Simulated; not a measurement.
# Single-point calculation of MgPd

The run: single-point calculation of MgPd (2 atoms in the cell). Method and program: DFT r2SCAN, scalar-relativistic, plane waves, PAW, no spin polarisation.

The structure derives from an entry of the Crystallography Open Database. It belongs to a series of runs on one base structure; here: the database's cell and atoms.

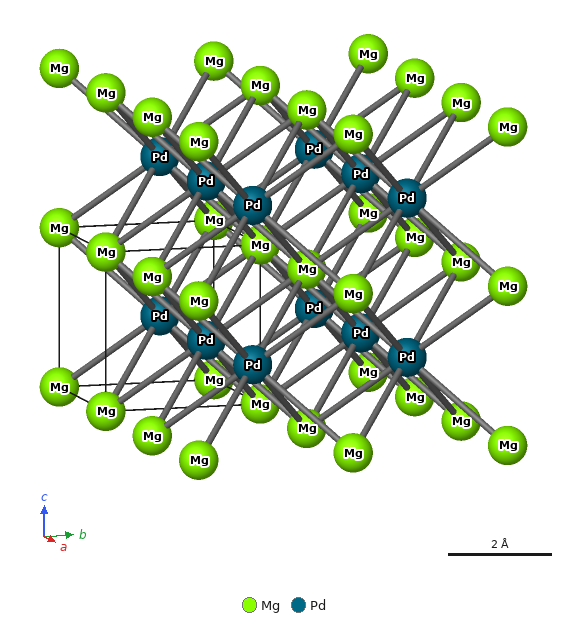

The input geometry (ball-and-stick view of the cell of the calculation, repeated 3 × 2 × 2, seen slightly off an axis). An atom can appear more than once, as a periodic image. Near neighbours in the periodic cell (some may lie outside the picture): Mg has 8 Pd at 2.74 Å; Pd has 8 Mg at 2.74 Å.

**The input**
```yaml
crystal:
  lattice:
    - [3.16, 0.0, 0.0]
    - [0.0, 3.16, 0.0]
    - [0.0, 0.0, 3.16]
  atoms:
    - { symbol: Mg, position: [0.0, 0.0, 0.0] }
    - { symbol: Pd, position: [0.5, 0.5, 0.5] }
basis:
  ecutwfc: 500
kpoints:
  mp_grid: { grid: [14, 14, 14] }
hamiltonian:
  xc: r2scan
scf:
  occupations: { method: gaussian, width: 0.1 }
output:
  forces: true
  stress: true
  eigenvalues: true
  populations: true
  write_density: true
  write_potential: true
  elf: true
  volumetric_format: npy
```

Hardware: 1 thread of Arm Neoverse V1, 24 GiB of memory available, shared host.

Launched with:
```bash
dft run input.yaml --threads 1 --pin off --max-ram 2560MiB --backend cpu --events-out ev --progress --plain --runs-dir out
```

**What the program printed**
```
Engine: dft, aarch64-unknown-linux-gnu
Pseudopotentials: kind: paw
Pseudopotential: Mg, paw, valence charge 10, recommended cutoff 500 eV (meta_gga), Mg.paw
Pseudopotential: Pd, paw, valence charge 18, recommended cutoff 500 eV (meta_gga), Pd.paw
Functional definition: r2SCAN
  parameter k0 = 0.174
  parameter k1 = 0.065
  parameter a1 = 4.9479
  exchange = r2scan_x(k0 = k0, k1 = k1, a1 = a1)
  correlation = r2scan_c
Crystal: 2 atoms, lattice volume = 31.554 Å³
Basis set: ecut = 500 eV, 799 PW (Γ), exchange–correlation on 96×96×96 points (64 copies of the dense FFT grid, shifted against one another)
Bands: 18, of which v1, the nominal top of the filled ones, is band 14 counted from 1 (13 counted from 0)
Symmetry: 48 space group operations
Space group: Pm-3m (ITA 221), of the structure as read, at distance tolerance 3.2e-5 Å
k-points: 120 of 2744
Non-local potential: Mg, projectors of the file, l = 0: 3, l = 1: 2, l = 2: 1
Non-local potential: Pd, projectors of the file, l = 0: 2, l = 1: 2, l = 2: 2, l = 3: 1
PAW form: soft (Blöchl's): semilocal exchange-correlation on the pseudo side does not see the compensation charge
PAW frozen core: Mg, regenerated for the run's functional (the file was generated under x = pbe(κ = 0.804, μ = 0.2195149727645171), c = pbe(β = 0.06672455060314922))
PAW frozen core: Pd, regenerated for the run's functional (the file was generated under x = pbe(κ = 0.804, μ = 0.2195149727645171), c = pbe(β = 0.06672455060314922))
PAW one-centre angular grid: Mg, 302 points (default); XC on 224 Gauss nodes
PAW one-centre angular grid: Pd, 590 points (default); XC on 160 Gauss nodes
Initial density: superposition of atomic densities (neutral atoms: chi_scale 0, normalization atom), corrected by the library's trained network
Initial wavefunctions: pseudopotential atomic-orbital guess
Functional: x = r2scan, c = r2scan; τ floored in thin density (d = 2e-4 eV/Å³)
SCF iter   1: F=—  HF=-8913.569276 eV  |F-HF|=—  |Δ(HF+E_count)|=         —  Δρ=1.15e-2  dr2=2.64e-2  dr2_τ=9.08e-3  ethr=1.77e-3  ⟨swp⟩=5.1  Hψ=9939  notcnv=0
preconditioner: auto → none  [metal: Δε(μ)=0.007 eV  Ē_g=9.865 eV  σ=0.100 eV  W_gap=0.04  n_scr=6 (ndim 8)  ℏωp=22.9 eV  f_vac=0.000  D(μ)=0.75/eV (n_scr^D=6)  sad-step TF]
SCF iter   2: F=—  HF=-8913.597350 eV  |F-HF|=—  |Δ(HF+E_count)|=   2.81e-2  Δρ=5.78e-3  dr2=5.59e-3  dr2_τ=4.12e-4  ethr=9.41e-5  ⟨swp⟩=2.0  Hψ=4663  notcnv=0  defer=14
SCF iter   3: F=—  HF=-8913.596678 eV  |F-HF|=—  |Δ(HF+E_count)|=   6.72e-4  Δρ=1.85e-3  dr2=1.35e-3  dr2_τ=9.56e-5  ethr=2.00e-5  ⟨swp⟩=2.4  Hψ=3659  notcnv=0  defer=14
SCF iter   4: F=—  HF=-8913.596596 eV  |F-HF|=—  |Δ(HF+E_count)|=   8.19e-5  Δρ=1.27e-3  dr2=6.25e-4  dr2_τ=4.58e-5  ethr=4.82e-6  ⟨swp⟩=2.0  Hψ=2856  notcnv=0  defer=14
SCF iter   5: F=—  HF=-8913.596497 eV  |F-HF|=—  |Δ(HF+E_count)|=   9.93e-5  Δρ=5.16e-4  dr2=9.96e-5  dr2_τ=1.12e-6  ethr=2.23e-6  ⟨swp⟩=1.1  Hψ=2172  notcnv=0  defer=14
SCF iter   6: F=—  HF=-8913.596486 eV  |F-HF|=—  |Δ(HF+E_count)|=   1.04e-5  Δρ=1.01e-4  dr2=3.67e-6  dr2_τ=3.41e-8  ethr=3.56e-7  ⟨swp⟩=2.1  Hψ=2435  notcnv=0  defer=14
SCF iter   7: F=-8913.596486 eV  HF=-8913.596486 eV  |F-HF|=4.72e-9  |Δ(HF+E_count)|=   3.06e-7  Δρ=8.55e-6  dr2=2.00e-8  dr2_τ=1.47e-9  ethr=3.57e-10  ⟨swp⟩=6.8  Hψ=13216  notcnv=0
SCF 1 converged in 7 iterations: F = -8913.596486 eV  dr2 = 2.00e-8
  greatest PAW one-centre occupation: 1.003 electrons in one spin orbital (limit 2), on the Pd atom at site 1 (counted from 0), in its partial waves of l = 0
SCF converged after 7 iterations
Free energy (F): -8913.596486 eV
Harris-Foulkes:  -8913.596486 eV  (|F-HF|=4.72e-9)
Internal energy: -8913.593320 eV  (E = F + TS)
E sigma→0 (E₀):  -8913.594903 eV
Entropy (-TS):   -0.003167 eV (-1.583 meV/atom)
Fermi energy:    13.593979 eV
--- Per-component energies (eV) ---
  E_band       = -558.721962
  E_kinetic    = 592.992177
  E_local      = -3507.063264  (includes V_loc(G=0)·N_el)
  E_nonlocal   = 312.427574
  E_hartree    = 1343.821407
  E_xc         = -188.432086
  E_vxc        = -274.606390  (∫ρ·V_xc dr)
  E_paw        = -4068.109242  (= ΣΔE_a)
  E_vpaw       = -390.739722  (= ΣTr[D̂ρ^β])
  E_aug_tail   = 0.000104  (compensation charges beyond the density's cutoff)
  E_vtau       = 20.616496  (kinetic-family band-sum trace: ∫τ·v_τ [+ j·A + Jᵃ·Aᵃ] dr)
  E_ewald      = -3398.751696
  E_core_change = -0.478295  (= ΣΔE_core)
  E_smearing   = -0.003167  (= −TS)
  E_closure    = 0.000000  (closes the sum)
  Σ components = -8913.596486   (vs F -8913.596486, Δ=0.00e0)
--- Forces (eV/Å), atoms counted from 1 ---
  atom   1  Mg    -0.00000000     0.00000000     0.00000000
  atom   2  Pd     0.00000000     0.00000000     0.00000000
  max |Σ_I F_I| component: 1.68e-29 eV/Å
--- Stress (GPa, compression-positive) ---
       -0.656463      -0.000000       0.000000
       -0.000000      -0.656463       0.000000
        0.000000       0.000000      -0.656463
  P = ⅓ Tr σ = -0.6565 GPa (-6.565 kbar)
--- Band table (eV; the first three rows and the last of 120) ---
  k-point 0: bands = ["-73.3122", "-64.4392", "-38.1957", "-38.1957", "-38.1957", "-29.5363", "-29.5363", "-29.5363", "5.5962", "9.3152", "9.3152", "11.3530", "11.3530", "11.3530", "21.1233", "21.1233", "21.1233", "23.7902"]
  k-point 1: bands = ["-73.3121", "-64.4391", "-38.1983", "-38.1955", "-38.1955", "-29.5374", "-29.5362", "-29.5362", "5.6859", "9.3334", "9.3526", "11.3086", "11.3086", "11.3579", "20.2892", "21.2451", "21.2451", "23.7261"]
  k-point 2: bands = ["-73.3117", "-64.4390", "-38.2056", "-38.1949", "-38.1949", "-29.5406", "-29.5361", "-29.5361", "5.9501", "9.3849", "9.4585", "11.1875", "11.1875", "11.3717", "18.7958", "21.5954", "21.5954", "23.5443"]
  k-point 119: bands = ["-73.3035", "-64.4358", "-38.2378", "-38.2378", "-38.2378", "-29.5548", "-29.5548", "-29.5548", "9.0960", "9.0960", "9.0960", "12.1737", "12.1737", "17.1676", "17.1676", "17.1676", "20.8162", "21.0439"]
--- Löwdin populations: 2 sites ---
  site symbol       q [e]
     0     Mg      9.4359
     1     Pd     17.7461
  spilling = 0.029217 (of n_electrons = 28.000000)
```

**File populations.tsv**
```
# site	symbol	l	j	q
# orbitals = lowdin
# n_electrons = 28.000000
# spilling = 0.029217
0	Mg	0_2S	-	1.998497
0	Mg	0_3S	-	1.437469
0	Mg	1_2P	-	5.999914
1	Pd	0_4S	-	1.997974
1	Pd	1_4P	-	5.998206
1	Pd	2_4D	-	9.749874
```

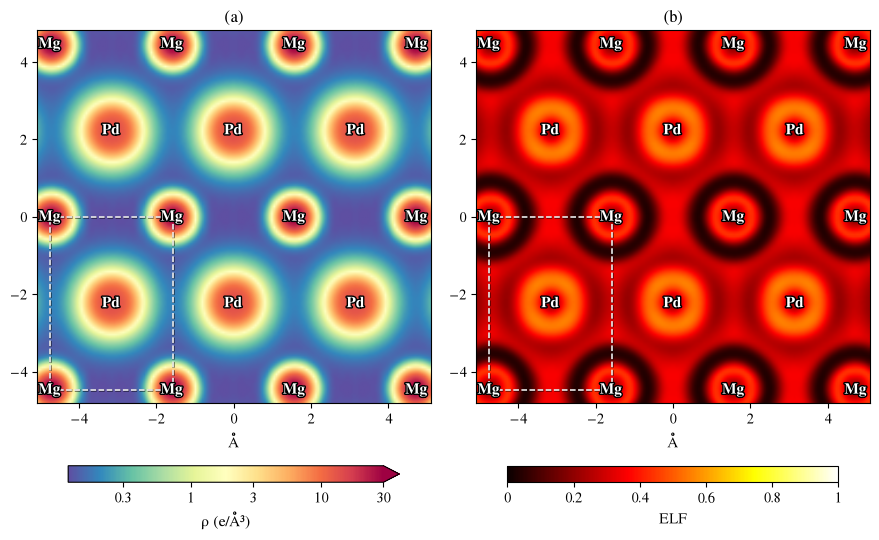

(a) valence charge density (pseudo); (b) electron localisation function on the (11̄0) plane of the conventional cell. Atoms in the plane: Mg and Pd. Mg–Pd (2.74 Å): the density is about 0.22 e/Å³ at the midpoint; the ELF is about 0.30 at the midpoint; no shared electron pair. Away from the nuclei the density in this plane falls to 0.11 e/Å³ at its lowest. The strong features right at Pd lie inside the PAW spheres (semicore, d or f shells) and say nothing about bonding. The fields are those of the smooth PAW valence density.

**Key numbers**

```tsv
quantity	value
outcome	converged
space group (tolerance 0.01 Å)	Pm-3m (221)
electrons treated	28
free energy	−8913.5965 eV
Fermi energy	13.594 eV
gap on the k-point mesh	none (metallic)
pressure	−0.66 GPa
largest force (length of the vector)	under 0.001 eV/Å
wall time	10 s
peak memory	0.41 GiB
```
